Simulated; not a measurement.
# CoSi2 (Fm-3m): energy less the reference against volume, fitted and tested on a withheld row

The database entry behind the starting cell differs from later determinations by our own check (0.1 to 0.3 % short, probably kX units), so it need not match the best structure at ambient conditions.

System: CoSi2 (Fm-3m), 2 Si and 1 Co in the cell. From the study “Phonons of CoSi2 (Fm-3m) against volume”.

Method: DFT PBEsol, scalar-relativistic, plane waves, PAW; PAW set soft_1. Settings shared by all rows: cutoff 420 eV. The runs are without spin polarisation, although the cell has an odd electron count. The PAW files were made for PBE; the program adapts parts of them to the functional of the run, but their partial waves stay those of PBE, an approximation that was not tested in this session. Only the zone centre was solved, so an instability at another wavevector cannot show here.

Each row is one cell with its response, relaxed at fixed volume as far as symmetry leaves anything free; energies are extrapolated to zero smearing, and E0 is that at rest; shape and atoms are relaxed in each cell where symmetry leaves them free; all runs use 16×16×16 k points and Methfessel-Paxton smearing of 0.2 eV.

Computed values, one withheld:

```csv
volume (Å³/atom),energy less the reference (meV/atom)
11.245,91.82
11.495,56.50
11.745,30.58
11.995,13.09
12.245,?
12.37,0.77
12.495,0.00
12.745,2.92
12.995,11.29
13.244,24.52
```

What energy less the reference should the row at volume = 12.245 Å³/atom hold? Fit a suitable law to the other rows.

**Law.** Energy against volume follows the Birch–Murnaghan form, which is a polynomial in the Eulerian strain: third order, a cubic in t = (V/12.37)^(−2/3) − 1. In symbols, E = c0 + c1 t + c2 t² + c3 t³, with energy less the reference in meV/atom.

**Fit.** Least squares on 9 rows gives c0 = 0.77362, c1 = 232.411, c2 = 17370.5 and c3 = 3438.05.

```csv
volume (Å³/atom),t,computed,fit,computed − fit
11.245,0.065631,91.82,91.821,-0.001
11.495,0.050124,56.50,56.497,0.003
11.745,0.035169,30.58,30.581,-0.001
11.995,0.020735,13.09,13.091,-0.001
12.37,0,0.77,0.774,-0.004
12.495,-0.0066805,0.00,-0.005,0.005
12.745,-0.019713,2.92,2.916,0.004
12.995,-0.032326,11.29,11.296,-0.006
13.244,-0.044493,24.52,24.518,0.002
```

The slope vanishes at t = -0.006703, so the minimum lies at V = 12.37 × (1 + t)^(−3/2) = 12.5 Å³/atom. There B = V d²E/dV² = (4/9)(1 + t)² (d²E/dt²) / V = 195 GPa.

**Prediction.** At volume = 12.245 Å³/atom, t = 0.006794, so the law predicts 3.155 meV/atom. The computed value is 3.15 meV/atom, within one unit of its last digit of the prediction. The row lies between fitted rows, so this is an interpolation. The miss is of the size of the rounding of the printed values.

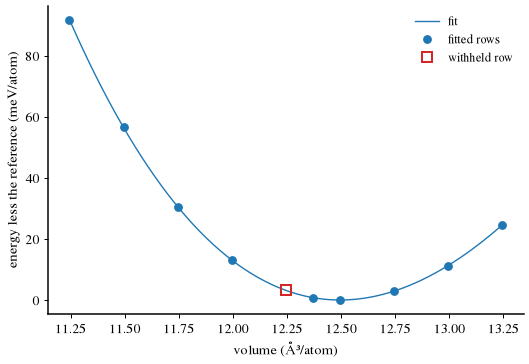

The rows, the fitted law and the withheld row.

Measured cost of this study's runs, whether or not they are used above (PBEsol, CoSi2, 3 atoms, cutoff 420 eV), all on 4 threads of Intel Xeon Platinum 8559C (Emerald Rapids), shared host:

| run | k-mesh | runs | wall time |
| --- | --- | --- | --- |
| cell relaxation | 14×14×14 | 1 | 3.5 s |
| cell relaxation | 16×16×16 | 1 | 3.5 s |
| DFPT phonons | 16×16×16 | 10 | 9.6 to 11 s each |
| SCF | 16×16×16 | 9 | 1 to 1.1 s each |

[Logs are printed without paths, hosts, clocks, repeated set-up lines and the standing remarks that a program may print on its own settings, such as how far it seeks lower states.]

[Hosts, paths, dates, database ids (printed as entryN), source tags and the programs' standing remarks are cut or masked in the printed files.]
